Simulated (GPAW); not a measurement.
## Rb2Te (Fm-3m): G0W0 with GPAW, start to end

Wanted: ground state, empty states, screening and self-energy for Rb2Te (Fm-3m).

Main program and level: GPAW 26.7.0; LDA and many-body steps on it, plane waves.

## Step 1: The starting structure

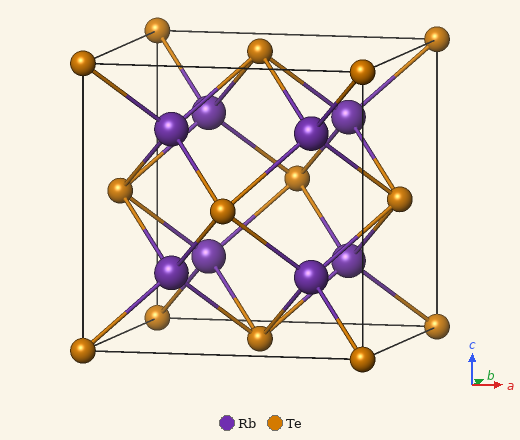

Start, viewed slightly off an axis; rubidium purple, tellurium orange. This picture shows the conventional cell, with its axes. Some periodic images of atoms are drawn too.

The cell and positions are those that the Materials Project relaxed with its own functionals (PBE, PBE+U or r2SCAN), kept fixed. Spin-orbit coupling is left out unless a step names it.

## Step 2: Ground state

This step: GPAW 26.7.0; DFT, LDA, plane waves, PAW.

The ground-state density comes first.

run.py reads:

```python
import json
import numpy as np
from gpaw.mpi import world
from ase import Atoms
from gpaw import GPAW, PW, FermiDirac

atoms = Atoms(['Rb', 'Rb', 'Te'],
    cell=[[0.0000000000, 4.2811044290, 4.2811044290],
      [4.2811044290, 0.0000000000, 4.2811044290],
      [4.2811044290, 4.2811044290, 0.0000000000]],
    scaled_positions=[[0.2500000000, 0.2500000000, 0.2500000000],
      [0.7500000000, 0.7500000000, 0.7500000000],
      [0.0000000000, 0.0000000000, 0.0000000000]],
    pbc=(True, True, True))
calc = GPAW(mode=PW(450),
    xc='LDA',
    kpts={'size': (6, 6, 6), 'gamma': True},
    occupations=FermiDirac(0.001),
    nbands=-7,
    convergence={'density': 1e-6, 'bands': -3},
    maxiter=100,
    txt='gs.txt')
atoms.calc = calc
res = {'energy': atoms.get_potential_energy()}
kpts = calc.get_ibz_k_points()
res['kpts'] = kpts
res['eigenvalues'] = [calc.get_eigenvalues(kpt=k) for k in range(len(kpts))]
res['n_electrons'] = calc.get_number_of_electrons()
calc.write('gs.gpw')

if world.rank == 0:
    with open('result.json', 'w') as f:
        json.dump(res, f, default=lambda x: x.tolist())
```

Run with:

```bash
$ mpirun -n 4 gpaw python run.py
```

Numbers of over 12 decimals in the logs are rounded to 6 here.

The log of the run:

```text
__  _  _
 | _ |_)|_||  |
 |__||  | ||/\| - 26.7.0

Input parameters:
  mode=PW(ecut=450.000000),
  convergence={'density': 1e-06, 'bands': -3},
  kpts=MonkhorstPack(size=(6, 6, 6), gamma=True),
  maxiter=100,
  nbands=-7,
  occupations=Occupations(name='fermi-dirac', width=0.001, fixmagmom=False),
  xc=XC(name='LDA')
  [... matrices ...]
Diagonalizing LCAO Hamiltonian
Converting LCAO to pw mode

                           Rb

              Rb

       Te

Atoms  # Å, Bohr magnetons
|   | symbol |        x |        y |        z |    initial magnetic moments |
| 0 |     Rb | 2.140552 | 2.140552 | 2.140552 | ( 0.0000,  0.0000,  0.0000) |
| 1 |     Rb | 6.421657 | 6.421657 | 6.421657 | ( 0.0000,  0.0000,  0.0000) |
| 2 |     Te | 0.000000 | 0.000000 | 0.000000 | ( 0.0000,  0.0000,  0.0000) |

Unit cell  # Å
| periodic |        x |        y |        z |  lengths |    angles |
|      yes | 0.000000 | 4.281104 | 4.281104 | 6.054396 | 60.000000 |
|      yes | 4.281104 | 0.000000 | 4.281104 | 6.054396 | 60.000000 |
|      yes | 4.281104 | 4.281104 | 0.000000 | 6.054396 | 60.000000 |

Number of symmetries: 48
Symmetry operations  # r_c * U_cc + t_c -> r_c
|    | kind |            matrix            |
|  0 |  σ   |  1, 0, 0,  1, 0,-1,  1,-1, 0 |
|  1 |  C2  |  1, 0, 0,  1,-1, 0,  1, 0,-1 |
|  2 |  E   |  1, 0, 0,  0, 1, 0,  0, 0, 1 |
|  3 |  σ   |  1, 0, 0,  0, 0, 1,  0, 1, 0 |
|  4 |  C4  |  1, 0,-1,  1, 0, 0,  1,-1, 0 |
|  5 |  S6  |  1, 0,-1,  1,-1, 0,  1, 0, 0 |
|  6 |  σ   |  1, 0,-1,  0, 1,-1,  0, 0,-1 |
|  7 |  C3  |  1, 0,-1,  0, 0,-1,  0, 1,-1 |
|  8 |  S6  |  1,-1, 0,  1, 0, 0,  1, 0,-1 |
|  9 |  C4  |  1,-1, 0,  1, 0,-1,  1, 0, 0 |
| 10 |  C3  |  1,-1, 0,  0,-1, 1,  0,-1, 0 |
| 11 |  σ   |  1,-1, 0,  0,-1, 0,  0,-1, 1 |
| 12 |  σ   |  0, 1, 0,  1, 0, 0,  0, 0, 1 |
| 13 |  C4  |  0, 1, 0,  0, 1,-1, -1, 1, 0 |
| 14 |  C3  |  0, 1, 0,  0, 0, 1,  1, 0, 0 |
| 15 |  S6  |  0, 1, 0, -1, 1, 0,  0, 1,-1 |
| 16 |  C2  |  0, 1,-1,  1, 0,-1,  0, 0,-1 |
| 17 |  σ   |  0, 1,-1,  0, 1, 0, -1, 1, 0 |
| 18 |  S4  |  0, 1,-1,  0, 0,-1,  1, 0,-1 |
| 19 |  C4  |  0, 1,-1, -1, 1, 0,  0, 1, 0 |
| 20 |  C3  |  0, 0, 1,  1, 0, 0,  0, 1, 0 |
| 21 |  σ   |  0, 0, 1,  0, 1, 0,  1, 0, 0 |
| 22 |  S6  |  0, 0, 1,  0,-1, 1, -1, 0, 1 |
| 23 |  C4  |  0, 0, 1, -1, 0, 1,  0,-1, 1 |
| 24 |  S4  |  0, 0,-1,  1, 0,-1,  0, 1,-1 |
| 25 |  C3  |  0, 0,-1,  0, 1,-1,  1, 0,-1 |
| 26 |  C2  |  0, 0,-1,  0,-1, 0, -1, 0, 0 |
| 27 |  S6  |  0, 0,-1, -1, 0, 0,  0,-1, 0 |
| 28 |  S4  |  0,-1, 1,  1,-1, 0,  0,-1, 0 |
| 29 |  C4  |  0,-1, 1,  0, 0, 1, -1, 0, 1 |
| 30 |  C2  |  0,-1, 1,  0,-1, 0,  1,-1, 0 |
| 31 |  σ   |  0,-1, 1, -1, 0, 1,  0, 0, 1 |
| 32 |  C3  |  0,-1, 0,  1,-1, 0,  0,-1, 1 |
| 33 |  S6  |  0,-1, 0,  0, 0,-1, -1, 0, 0 |
| 34 |  S4  |  0,-1, 0,  0,-1, 1,  1,-1, 0 |
| 35 |  C2  |  0,-1, 0, -1, 0, 0,  0, 0,-1 |
| 36 |  C2  | -1, 1, 0,  0, 1, 0,  0, 1,-1 |
| 37 |  S6  | -1, 1, 0,  0, 1,-1,  0, 1, 0 |
| 38 |  S4  | -1, 1, 0, -1, 0, 1, -1, 0, 0 |
| 39 |  C3  | -1, 1, 0, -1, 0, 0, -1, 0, 1 |
| 40 |  S6  | -1, 0, 1,  0, 0, 1,  0,-1, 1 |
| 41 |  C2  | -1, 0, 1,  0,-1, 1,  0, 0, 1 |
| 42 |  C3  | -1, 0, 1, -1, 1, 0, -1, 0, 0 |
| 43 |  S4  | -1, 0, 1, -1, 0, 0, -1, 1, 0 |
| 44 |  C2  | -1, 0, 0,  0, 0,-1,  0,-1, 0 |
| 45 |  i   | -1, 0, 0,  0,-1, 0,  0, 0,-1 |
| 46 |  σ   | -1, 0, 0, -1, 1, 0, -1, 0, 1 |
| 47 |  C2  | -1, 0, 0, -1, 0, 1, -1, 1, 0 |

BZ-sampling:
  Number of BZ points: 216
  Number of IBZ points: 16

  Monkhorst-Pack size: [6, 6, 6]
  Monkhorst-Pack shift: [0.083333, 0.083333, 0.083333]

K-points  # in reciprocal-cell coordinates
|     |                                coordinates |     weight |
|   0 | (  0.00000000,   0.00000000,   0.00000000) | 0.00462963 |
|   1 | (  0.16666667,   0.16666667,   0.00000000) | 0.02777778 |
|   2 | (  0.16666667,   0.16666667,   0.16666667) | 0.03703704 |
|   3 | (  0.33333333,   0.16666667,   0.16666667) | 0.05555556 |
|   4 | (  0.33333333,   0.33333333,  -0.33333333) | 0.05555556 |
|   5 | (  0.33333333,   0.33333333,   0.00000000) | 0.02777778 |
|   6 | (  0.33333333,   0.33333333,   0.16666667) | 0.11111111 |
|   7 | (  0.33333333,   0.33333333,   0.33333333) | 0.03703704 |
|   8 | (  0.50000000,   0.33333333,  -0.33333333) | 0.11111111 |
|   9 | (  0.50000000,   0.33333333,  -0.16666667) | 0.05555556 |
| ... |                                            |            |
|  15 | (  0.50000000,   0.50000000,   0.50000000) | 0.01851852 |

Plane wave coefficients: 3479
Cutoff: 450.000000 eV

Spin-components: 1 (collinear spins)
Bands:           19
Projectors:      15
Spin-degeneracy: 2
Datatype:        complex128

  Storage: CPU
  Wave functions: 16_921_856 bytes (4_230_464 per core)
  Projectors: 19_593_728 bytes (4_898_432 per core)
  [... matrices ...]
Parallelization:
  kpt:    4
  domain: 1
  band:   1

Density:
  Valence electrons: 24.0
  Components: 1
  Grid points: [30 30 30]
  Charge: 0.0  # |e|

Potential:
  Grid points: [30 30 30]

species:
  Rb:
    name:    Rubidium
    Z:       37.0
    valence: 9
    core:    28
    charge:  0.0  # [|e|]
    compensation charges:
      type: gauss
      rc: 0.38  # [Å]
      lmax: 2
    cutoffs:
      filter: 2.43  # [Å]
      core: 1.99  # [Å]
    projectors
    | kind |    occ | energy [eV] | rcut [Å] |
    |   4s |  2.000 |     -31.956 |    1.376 |
    |   5s |  1.000 |      -2.362 |    1.376 |
    |   4p |  6.000 |     -16.035 |    1.270 |
    |    p |        |      11.177 |    1.270 |
    |    d |        |       0.000 |    1.217 |

    Using partial waves for Rb as LCAO basis

  Te:
    name:    Tellurium
    Z:       52.0
    valence: 6
    core:    46
    charge:  0.0  # [|e|]
    compensation charges:
      type: gauss
      rc: 0.36  # [Å]
      lmax: 2
    cutoffs:
      filter: 2.09  # [Å]
      core: 3.17  # [Å]
    projectors
    | kind |    occ | energy [eV] | rcut [Å] |
    |   5s |  2.000 |     -15.337 |    1.180 |
    |   5p |  4.000 |      -6.113 |    1.196 |
    |    s |        |      11.875 |    1.180 |
    |    p |        |      21.098 |    1.196 |
    |    d |        |       0.000 |    1.238 |

    Using partial waves for Te as LCAO basis

Reference energy: -346651.009564  # eV

eigensolver:
  PPCG
  Converge bands: -3
  niter=2

density mixing:
  MSR1-Mixer
  Pratt-step length: 0.05
  Maximum mixing coefficient: 0.75
  Old densities: 10
  SVD Regularization: 0.005
  Good broyden scale: 1.0
  Trust region scale: 1.0
  Backstep threshold: 4.0
  History deletion threshold: 6.0
  Fourier metric: weight=20.0, sigma=0.015

occupation numbers:
  Fermi-Dirac:
    width: 0.0010  # eV

poisson solver:
  ecut: 3600.000000  # eV

xc functional:
  name: None

Initialization done in: 1.678 s

convergence criteria:
- Maximum integral of absolute [dens]ity change: 1e-06 electrons / valence electron
- Maximum [total energy] change in last 3 cyles: 0.0005 eV / valence electron
- Maximum integral of absolute [eigenst]ate change: 4e-08 eV^2 / valence electron
maximum number of iterations: 100

SCF iterations
|iter     |     time |      energy | eigst |  dens |
|iter:   1|  |   -9.678068 | +1.44 |       |
|iter:   2|  |   -9.527492 | -0.02 | -1.10 |
|iter:   3|  |   -8.947382 | -0.67 | -1.14 |
|iter:   4|  |   -8.937448 | -1.86 | -1.63 |
|iter:   5|  |   -8.936364c| -1.80 | -2.01 |
|iter:   6|  |   -8.936392c| -1.87 | -2.79 |
|iter:   7|  |   -8.936397c| -3.06 | -3.38 |
|iter:   8|  |   -8.936398c| -3.98 | -4.11 |
|iter:   9|  |   -8.936398c| -4.81 | -5.12 |
|iter:  10|  |   -8.936398c| -5.55 | -5.54 |
|iter:  11|  |   -8.936398c| -6.65 | -6.41c|
|iter:  12|  |   -8.936398c| -7.41c| -7.14c|

Converged in 12 steps
SCF loop duration: 9.934 s (0.828 s/step)
Energy contributions relative to reference atoms: (reference = -346651.009564)
  [... matrices ...]
Energy contributions:
  Kinetic:           9.574763
  Coulomb:          -8.975972
  Zero:              0.117459
  External:          0.000000
  Xc:               -9.652649
  Entropy:          -0.000000
  Spinorbit:         0.000000
  ----------------------------
  Free energy:      -8.936398
  Extrapolated:     -8.936398

dipole moment: (-36.672976, -36.672976, -36.672976)  # |e|*Ang

Fermi level: 1.380
Eigenvalues  # (at kpt = [0.000, 0.000, 0.000])
| band index |      eig [eV] | occ [0-2] |
|          0 |       -25.416 |     2.000 |
|        ... |               |           |
|          4 |        -9.622 |     2.000 |
|          5 |        -9.439 |     2.000 |
|          6 |        -9.439 |     2.000 |
|          7 |        -9.439 |     2.000 |
|          8 |        -7.664 |     2.000 |
|          9 |         0.752 |     2.000 |
|         10 |         0.752 |     2.000 |
|         11 |         0.752 |     2.000 |
|         12 |         2.609 |     0.000 |
|         13 |         5.209 |     0.000 |
|         14 |         5.209 |     0.000 |
|         15 |         7.162 |     0.000 |
|         16 |         7.162 |     0.000 |
|         17 |         7.162 |     0.000 |
|         18 |         7.467 |     0.000 |

Gap: 1.654 eV
Transition (v -> c):
  (s=0, k=12, n=11, [0.50, 0.50, 0.00]) -> (s=0, k=0, n=12, [0.00, 0.00, 0.00])
Direct/indirect transitions are different
Direct gap: 1.857 eV
Transition at: (s=0, k=0, n=11, [0.00, 0.00, 0.00])
# Writing to gs.gpw (mode='')
  [... matrices ...]
```

It took 14 s on 4 MPI ranks of Arm Neoverse N1, shared host; peak memory 0.71 GiB; 56 s of CPU time.

Numbers from this step:

- total energy: -8.936 eV
- gap: 1.654 eV
- k of the valence top: 0.5, 0.5, 0
- k of the conduction bottom: 0, 0, 0
- least direct gap: 1.857 eV

The gap is indirect, with the least direct gap 0.20 eV higher.

## Step 3: Empty states on the mesh, 2×2×2 mesh, 196 bands

The sums over transitions need many empty states on a uniform mesh; this step solves for them.

run.py reads:

```python
import json
import numpy as np
from gpaw.mpi import world
from gpaw import GPAW

calc = GPAW('gs.gpw').fixed_density(kpts={'size': (2, 2, 2), 'gamma': True},
    nbands=228,
    convergence={'bands': 196},
    txt='nscf.txt')
calc.write('full.gpw', mode='all')
res = {}
kpts = calc.get_ibz_k_points()
res['kpts'] = kpts
res['eigenvalues'] = [calc.get_eigenvalues(kpt=k) for k in range(len(kpts))]
res['n_electrons'] = calc.get_number_of_electrons()

if world.rank == 0:
    with open('result.json', 'w') as f:
        json.dump(res, f, default=lambda x: x.tolist())
```

Run with:

```bash
$ mpirun -n 4 gpaw python run.py
```

The log of the run:

```text
Diagonalizing LCAO Hamiltonian
Converting LCAO to pw mode
convergence criteria:
- Maximum integral of absolute [eigenst]ate change: 4e-08 eV^2 / valence electron
maximum number of iterations: 100

SCF iterations
|iter     |     time |      energy | eigst |  dens |
|iter:   1|  |             | +4.35 |       |
|iter:   2|  |             | +3.15 |       |
|iter:   3|  |             | +2.03 |       |
[...]
|iter:  14|  |             | -6.63 |       |
|iter:  15|  |             | -7.27 |       |
|iter:  16|  |             | -7.49c|       |
SCF steps: 16
  __  _  _
 | _ |_)|_||  |
 |__||  | ||/\| - 26.7.0

Input parameters:
  mode=PW(ecut=450.000000),
  convergence={'bands': 196},
  gpts=array([30, 30, 30]),
  kpts=MonkhorstPack(size=(2, 2, 2), gamma=True),
  maxiter=100,
  nbands=228,
  occupations=Occupations(name='fermi-dirac', width=0.001, fixmagmom=False),
  parallel={},
  xc=XC(name='LDA')
# Writing to full.gpw (mode='all')
  [... matrices ...]

timing:  # [seconds]
  Total: 0.100  # ━━━━━━━━━━━━━━━━━━━━━━━━━━━━━━━━━━━━━━━━━━━━━━━━━━━━━━━━━━━
```

Elapsed: 47 s, on 4 MPI ranks; peak memory 0.73 GiB; 3.2 min of CPU time.

Numbers from this step:

- gap: 1.654 eV
- k of the valence top: 0.5, 0.5, 0
- k of the conduction bottom: 0, 0, 0
- least direct gap: 1.857 eV
- k points computed: 3
- lowest point of the top converged band, above the valence top: 59.2359 eV

On this mesh the gap is 1.654 eV.

## Step 4: Screening and self-energy, 2×2×2 mesh, 186 bands, screening to 65 eV

Now the one-shot GW correction: screening in the RPA, then the self-energy of the levels asked for.

This step: G0W0 on LDA, plane waves, PAW.

run.py reads:

```python
import json
import numpy as np
from gpaw.mpi import world
from gpaw.response.g0w0 import G0W0

gw = G0W0('full.gpw',
    filename='gw',
    kpts=[0, 1],
    bands=(10, 14),
    ecut=65,
    nbands=186,
    integrate_gamma='WS',
    ppa=True)
gw.calculate()
res = {mode: {k: v for k, v in r.items() if k != 'sigma_eskwn'}
       for mode, r in gw.all_results.items()}

if world.rank == 0:
    with open('result.json', 'w') as f:
        json.dump(res, f, default=lambda x: x.tolist())
```

Run with:

```bash
$ mpirun -n 4 gpaw python run.py
```

The log of the run:

```text
Using integrator: PointIntegrator
FrequencyGridDescriptor(from 0.000+0.000j to 0.000+27.211j eV, 2 points)
Nonperiodic BCs:  [False False False]
Using integrator: PointIntegrator
FrequencyGridDescriptor(from 0.000+0.000j to 0.000+27.211j eV, 2 points)
Nonperiodic BCs:  [False False False]
  ___  _ _ _
 |   || | | |
 | | || | | |
 |__ ||_____|
 |___|

BZ k-points: Symmetries present (total): 48

  [... matrices ...]
8 k-points: 2 x 2 x 2 Monkhorst-Pack grid + [1/4,1/4,1/4]
3 k-points in the irreducible part of the Brillouin zone
       k-points in crystal coordinates                weights
   0:     0.00000000    0.00000000    0.00000000          1/8
   1:     0.50000000    0.50000000    0.00000000          3/8
   2:     0.50000000    0.50000000    0.50000000          4/8

Distributing spins, k-points and bands (1 x 2 x 4) over 4 processes
Number of blocks: 1

Quasi particle states:
k-points (IBZ indices): [0, 1]
Band range: (10, 14)
  [... matrices ...]
Computational parameters:
Plane wave cut-off: 65 eV
Number of bands: 186
Coulomb cutoff: None
Broadening: 0.1 eV

fxc modes: GW
Kernel: RPA
Using Godby-Needs plasmon-pole approximation:
  Fitting energy: i*E0, E0 = 1.000 Hartree
Summing all q:

Calculating screened Coulomb potential
No Coulomb truncation
FrequencyGridDescriptor(from 0.000+0.000j to 0.000+27.211j eV, 2 points)
Removing empty qpoint cache files...

Calculating chi0 body with:
    Ground state adapter containing:
    Number of spins: 1
    Number of kpoints: 8
    Number of irreducible kpoints: 3
    Number of completely occupied states: 12
    Number of partially occupied states: 12
    Occupied states memory: 4.94384765625 M / cpu

    Linear response parametrization:
    q_c: [0.0, 0.0, 0.0]
    Number of frequency points: 2
    Planewave cutoff: 65.0
    Number of bands: 186
    Number of planewaves: 169
    Broadening (eta): 1e-06
    comm.size: 4
    kncomm.size: 4
    blockcomm.size: 1

    Memory estimate of potentially large arrays:
        chi0_wGG: 0.871613 M / cpu
Integrating chi0 body.

Symmetries of q_c:
    Direct symmetries (Uq -> q): 48
    Indirect symmetries (TUq -> q): 0
In total 48 allowed symmetries.

  [... matrices ...]
3 groups of equivalent kpoints. 62.5% reduction.

Integral kind: response function
Integrating chi0 head and wings.

Symmetries of q_c:
    Direct symmetries (Uq -> q): 48
    Indirect symmetries (TUq -> q): 0
In total 48 allowed symmetries.

  [... matrices ...]
3 groups of equivalent kpoints. 62.5% reduction.

Integral kind: response function wings

Calculating chi0 body with:
    Ground state adapter containing:
    Number of spins: 1
    Number of kpoints: 8
    Number of irreducible kpoints: 3
    Number of completely occupied states: 12
    Number of partially occupied states: 12
    Occupied states memory: 4.94384765625 M / cpu

    Linear response parametrization:
[... the further q-points ...]

Results:
f:      Occupation numbers
eps:     KS-eigenvalues [eV]
vxc:     KS vxc [eV]
exx:     Exact exchange [eV]
sigma:   Self-energies [eV]
dsigma:  Self-energy derivatives
Z:       Renormalization factors
qp:      QP-energies [eV]

k-point 0 (0): (0.000, 0.000, 0.000)                GW
band       f     eps     vxc     exx   sigma  dsigma       Z      qp
                                                                   GW
  10   1.000   0.752 -11.876 -14.229   1.327  -0.256   0.796  -0.065
  11   1.000   0.752 -11.876 -14.229   1.327  -0.256   0.796  -0.065
  12   0.000   2.609  -7.274  -3.640  -2.891  -0.197   0.835   3.229
  13   0.000   5.209  -7.958  -3.565  -3.235  -0.210   0.826   6.166

k-point 1 (1): (0.500, 0.500, 0.000)                GW
band       f     eps     vxc     exx   sigma  dsigma       Z      qp
                                                                   GW
  10   1.000   0.955 -12.522 -14.880   1.360  -0.258   0.795   0.162
  11   1.000   0.955 -12.522 -14.880   1.360  -0.258   0.795   0.162
  12   0.000   3.801  -6.010  -2.586  -2.856  -0.194   0.838   4.277
  13   0.000   4.727  -8.097  -3.811  -3.237  -0.209   0.827   5.595
```

Elapsed: 25 s, on 4 MPI ranks; peak memory 1.4 GiB; 1.7 min of CPU time.

This step gave:

```yaml
g0w0_gap_on_the_points_computed: 3.068 eV
least_direct_g0w0_gap_on_the_computed_points: 3.295 eV
z_at_the_valence_top: 0.7948
z_at_the_conduction_bottom: 0.8354
starting_gap_on_the_mesh: 1.654 eV
k_of_the_valence_top: 0.5, 0.5, 0
k_of_the_conduction_bottom: 0, 0, 0
```

The gap on the mesh goes from 1.65 eV to 3.07 eV, a correction of +1.41 eV.

Limits: finite bands, cutoff and mesh; no spin-orbit coupling; coarse k mesh. v1 is the top filled band, c1 the lowest empty one. The levels before and after the correction (eV, zero at the valence-band top of each column):

```
           conduction bottom  valence top
Kohn-Sham               1.65         0.00
     G0W0               3.07         0.00
```

```
                       level  energy (eV)
Kohn-Sham            Γ v2-v1       -0.203
Kohn-Sham               Γ c1        1.654
Kohn-Sham               Γ c2        4.254
Kohn-Sham  (0.5 0.5 0) v2-v1        0.000
Kohn-Sham     (0.5 0.5 0) c1        2.846
Kohn-Sham     (0.5 0.5 0) c2        3.772
     G0W0            Γ v2-v1       -0.227
     G0W0               Γ c1        3.068
     G0W0               Γ c2        6.004
     G0W0  (0.5 0.5 0) v2-v1        0.000
     G0W0     (0.5 0.5 0) c1        4.115
     G0W0     (0.5 0.5 0) c2        5.433
```

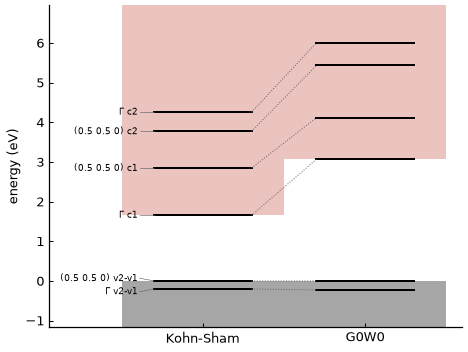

Levels before and after the correction. Shaded: valence and conduction bands.

## Step 5: Where the time went

Times are wall times on 4 MPI ranks of Arm Neoverse N1, shared host, good to a factor of about two.

```
                     step  time  share  memory (GiB)
             ground state  14 s   16 %          0.71
 empty states on the mesh  47 s   55 %          0.73
screening and self-energy  25 s   29 %           1.4
```

## Step 6: Outcome

```
LDA gap              : 1.65 eV, indirect
G0W0 gap on the mesh : 3.07 eV
GW settings          : 2×2×2 mesh, 186 bands, screening to 65 eV, Godby-Needs plasmon pole
known limits         : not at the basis limit; no spin-orbit coupling; coarse k mesh
```

In words: G0W0 moves the gap on the mesh from 1.65 eV to 3.07 eV (+1.41 eV), with Z of 0.79 and 0.84 at the edges. Only 2 of the mesh's irreducible points were corrected, so a valley elsewhere could overtake. The dearest step here is «empty states on the mesh». Bands and cutoff are finite, so the gap is not at the basis limit. The miss can reach some tenths of an eV and take either sign; the mesh is an error of its own. These stock PAW sets were not made for GW; the filled d or f shell of Te lies in the frozen core, which bears on start and correction. In the G0W0 run levels were corrected at 2 k points alone, so a gap called «on the mesh» is the least over those, and an edge elsewhere would be missed. The 2×2×2 mesh is coarse for this cell, which bears on the long-range parts of exchange and screening. The many-body steps are scalar-relativistic: spin-orbit coupling is not in them.

[Paths, hosts, dates, memory and timing lines, banners, echoed tables and standing remarks are left out of the program output.]

[Logs are printed without paths, hosts, clocks, repeated set-up lines and the standing remarks that a program may print on its own settings, such as how far it seeks lower states.]

[Runs of the session that timed out or met a known fault of the program may be left out.]

[Hosts, paths, dates, database ids (printed as entryN), source tags and the programs' standing remarks are cut or masked in the printed files.]
